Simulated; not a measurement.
# KScC: a trial structure relaxed, part 2 of 2

Aim: relax a trial structure of KScC and see where it ends.

DFT PBE, scalar-relativistic, plane waves, PAW. The steps go on from the part before.

## (5) Spin check on a coarse mesh

input.yaml

```yaml
crystal:
  lattice:
    - [4.5171111553, 0.0, 0.0]
    - [0.0, 4.5171111553, 0.0]
    - [0.0, 0.0, 4.1640421949]
  atoms:
    - { symbol: K, position: [0.0, 0.0, 0.0] }
    - { symbol: Sc, position: [0.5, 0.5, 0.5] }
    - { symbol: C, position: [0.5, 0.5, 0.0], spin: 1.0 }
basis:
  ecutwfc: 420
kpoints:
  mp_grid: { grid: [4, 4, 4] }
hamiltonian:
  xc: pbe
scf:
  occupations: { method: gaussian, width: 0.1 }
  lower_state_search: "off"
output:
  forces: true
  stress: true
  eigenvalues: true
  populations: true
magnetization:
  spin_polarized: true
```

The run is started by

```sh
dft run input.yaml --threads 1 --pin off --max-ram 2048MiB --backend cpu --events-out ev --progress --plain --runs-dir out
```

Output, cut to the lines that bear on the results:

```text
[...]
SCF converged after 19 iterations
Magnetization: -0.0827 μB (11.9587 up, 12.0413 down)
Absolute magnetization: 0.1097 μB (∫|ρ↑−ρ↓|, with the PAW one-centre terms)
Spin contamination: 0.0023 ħ² per cell (⟨S²⟩ above its minimum at these occupations)
Per-site moments (μB) at R_I (Å): [(-0.00359522214653426, 1.3175579708304874), (-0.018526508762372444, 0.8588337026981251), (0.00799350103790121, 0.8588337026981251)]
[...]
--- Band table (eV; the first three rows and the last of 36) ---
  k-point 0 ↑: bands = ["-44.7500", "-25.6118", "-23.6106", "-23.6106", "-23.0566", "-9.2273", "-9.0476", "-9.0476", "-4.2122", "3.1677", "4.8736", "4.8736", "5.2507", "5.4013", "6.4896", "6.8140", "6.8140"]
[...]
--- Löwdin populations: 3 sites ---
  site symbol       q [e]    m [muB]
     0      K      8.5060    -0.0068
     1     Sc     10.3028    -0.0847
     2      C      5.0215     0.0161
  spilling = 0.007074 (of n_electrons = 24.000000)
```

It took 6.2 s on 1 thread of Arm Neoverse V2, shared host; peak memory 0.35 GiB.

Per atom:

```tsv
atom	moment in the atom's sphere (μB)	Löwdin electrons
K1	0.00	8.51
Sc2	-0.02	10.30
C3	0.01	5.02
```

The Löwdin counts miss 0.17 of the 24 electrons, which the atomic orbitals do not span, so they are no charges.

The same cell is solved with trial moments on C. The largest site moment that stays is 0.02 μB and the cell's total 0.08 μB. The workflow keeps spin only above 0.25 μB on a site, so the next run goes without spin.

## (6) Full relaxation

The end of the coarse run is made exact in the group found at a tolerance of 0.06 Å and reduced to its primitive cell.

input.yaml

```yaml
crystal:
  lattice:
    - [4.5171111553, 0.0, 0.0]
    - [0.0, 4.5171111553, 0.0]
    - [0.0, 0.0, 4.1640421949]
  atoms:
    - { symbol: K, position: [0.0, 0.0, 0.0] }
    - { symbol: Sc, position: [0.5, 0.5, 0.5] }
    - { symbol: C, position: [0.5, 0.5, 0.0] }
basis:
  ecutwfc: 420
kpoints:
  mp_grid: { grid: [10, 10, 12] }
hamiltonian:
  xc: pbe
scf:
  occupations: { method: gaussian, width: 0.1 }
output:
  forces: true
  stress: true
  eigenvalues: true
  write_density: true
  write_potential: true
  elf: true
  volumetric_format: npy
relax:
  adjacent_minimum: "off"
  f_tol: 0.01
  max_steps: 80
  cell: { stress_tol: 0.05 }
```

The run is started by

```sh
dft run input.yaml --threads 1 --pin off --max-ram 2048MiB --backend cpu --events-out ev --progress --plain --runs-dir out
```

Output, cut to the lines that bear on the results:

```text
Warning: RAYON_NUM_THREADS=1 ignored (pool sized by the plan → 1); use --threads N
[...]
[... 5 set-up lines as earlier in the session ...]
[...]
Crystal: 3 atoms, lattice volume = 84.964 Å³
[...]
  F+E_penalty+E_count = -3921.59186023 eV   max|allowed force component| = 3.178e-29 eV/Å   (the final SCF, on the basis selected at the relaxed cell)
  cell:  # Å, volume = 85.9663 Å³
    - [4.54388402910022, -9.894466337495008e-35, 0.0]
    - [-9.894466337495008e-35, 4.54388402910022, 0.0]
    - [0.0, 0.0, 4.163646626703497]
  atoms:
    - { symbol: K, position: [-2.8852727442239335e-35, 4.8804238401749464e-36, 0.0] }
    - { symbol: Sc, position: [0.49999999999999994, 0.49999999999999994, 0.5] }
    - { symbol: C, position: [0.49999999999999994, 0.49999999999999994, 0.0] }
```

It took 41 s on 1 thread of Arm Neoverse V2, shared host; peak memory 0.48 GiB.

The steps of the relaxation:

```csv
step,energy from step 1 (eV/cell),largest force component (eV/Å),pressure (GPa),volume (Å³)
1,0.0000,0.0000,0.18,84.96
2,-0.0003,0.0000,0.06,85.50
3,-0.0003,0.0000,-0.01,85.97
4,-0.0007,0.0000,-0.01,85.97
```

Step 1 is the start. Step 4 repeats the geometry before it on a plane-wave basis chosen anew for that cell, so its energy need not be comparable with the rows above.

|  | before | after | change |
| --- | --- | --- | --- |
| a (Å) | 4.517 | 4.544 | +0.6 % |
| b (Å) | 4.517 | 4.544 | +0.6 % |
| c (Å) | 4.164 | 4.164 | 0.0 % |
| volume (Å³/atom) | 28.32 | 28.66 | +1.2 % |
| shortest distance (Å) | 2.082 | 2.082 | 0.0 % |
| space group (0.01 Å) | P4/mmm | P4/mmm | same |

The run keeps the 16 symmetry operations of the start, so it could not have lowered the symmetry.

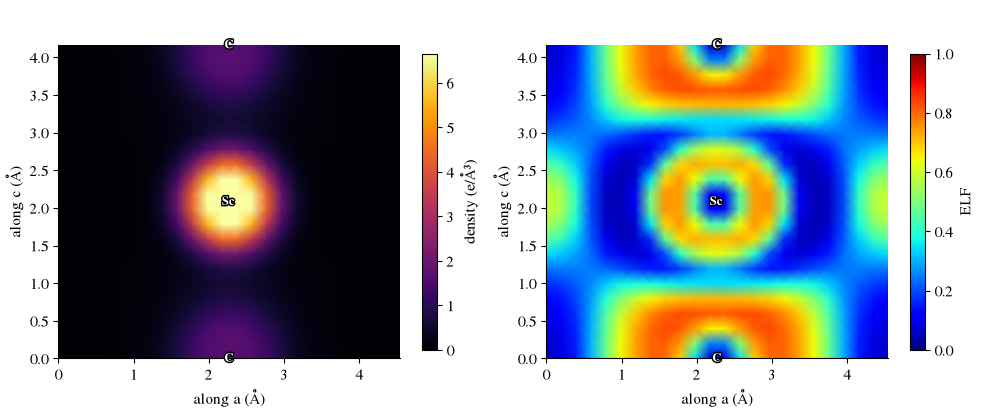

Density (left) and ELF (right) in a lattice plane of the grid's cell (edges 4.54 and 4.16 Å, at 0.500 of the third edge), which holds Sc and C. Only atoms in the plane are labelled; the density scale stops at 6.66 e/Å³. Both are smooth fields of the valence electrons: close to the nuclei they are not physical.

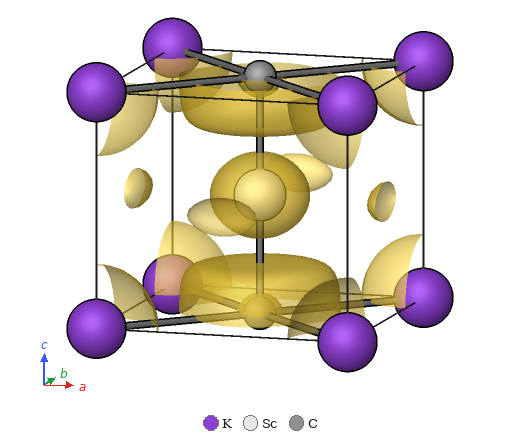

Surface of ELF = 0.53, drawn in one cell.

Outside the cores ELF peaks at 0.83 beside C, off the lines to its neighbours, 0.8 Å from C; 0.59 between the atoms, 2.3 Å from Sc.

## (7) Variant: chi_scale 0.0, n_extra_bands 8

input.yaml

```yaml
crystal:
  lattice:
    - [4.5438840291, 0.0, 0.0]
    - [0.0, 4.5438840291, 0.0]
    - [0.0, 0.0, 4.1636466267]
  atoms:
    - { symbol: K, position: [0.0, 0.0, 0.0] }
    - { symbol: Sc, position: [0.5, 0.5, 0.5] }
    - { symbol: C, position: [0.5, 0.5, 0.0] }
basis:
  ecutwfc: 420
kpoints:
  mp_grid: { grid: [10, 10, 12] }
hamiltonian:
  xc: pbe
scf:
  occupations: { method: gaussian, width: 0.1 }
  initial_density: { chi_scale: 0.0 }
  n_extra_bands: 8
output:
  forces: true
  eigenvalues: true
  stress: true
```

The run is started by

```sh
dft run input.yaml --threads 1 --pin off --max-ram 2048MiB --backend cpu --events-out ev --progress --plain --runs-dir out
```

Output, cut to the lines that bear on the results:

```text
Warning: RAYON_NUM_THREADS=1 ignored (pool sized by the plan → 1); use --threads N
scf.n_extra_bands = 8 over 12 filled bands (N_el = 24.0): the run solves 20 bands
[...]
[... 4 set-up lines as earlier in the session ...]
[...]
--- Stress (GPa, compression-positive) ---
        0.010825       0.000000       0.000000
        0.000000       0.010825       0.000000
        0.000000       0.000000      -0.042138
  P = ⅓ Tr σ = -0.0068 GPa (-0.068 kbar)
--- Band table (eV; the first three rows and the last of 147) ---
  k-point 0: bands = ["-44.9161", "-25.7179", "-23.7692", "-23.7692", "-23.2314", "-9.3301", "-9.1527", "-9.1527", "-4.2966", "3.0340", "4.7781", "4.7781", "5.1143", "5.2931", "6.3344", "6.6713", "6.6713", "9.2651", "9.6554", "11.0103"]
[...]
```

Run time: 13 s. Hardware: 1 thread of Arm Neoverse V2, shared host; peak memory 0.47 GiB.

```tsv
run	ending	energy change	pressure (GPa)	gap (eV)	force (eV/Å)	cycles	time
step 6	converged	0	0.0	0.00	0.00	-	41 s
variant	converged	0.0 meV/atom	0.0	0.00	0.00	11	13 s
```

The changed start and band count doesn't alter the result here (within 0.5 meV/atom).

## (8) What came out

What follows sums up all 2 parts. Changes of volume or cell count from the first structure of part 1.

```
                              quantity                                                                      value
symmetry at the end (tolerance 0.05 Å)                                               space group P4/mmm (No. 123)
                     conventional cell  a = 4.544 Å, b = 4.544 Å, c = 4.164 Å, α = 90.00°, β = 90.00°, γ = 90.00°
                                volume                                                              28.66 Å³/atom
              energy over the elements                                                              +0.98 eV/atom
                       gap on the mesh                                                               none (metal)
```

In words: The symmetry goes from space group Pmmm (No. 47) to space group P4/mmm (No. 123), and the volume per atom grows by 37.9 % from the first guess. With a positive formation energy it can't be a ground state. No finished test with a distortion of lower symmetry is shown, so the end may be a saddle point. Other magnetic orders were not searched.
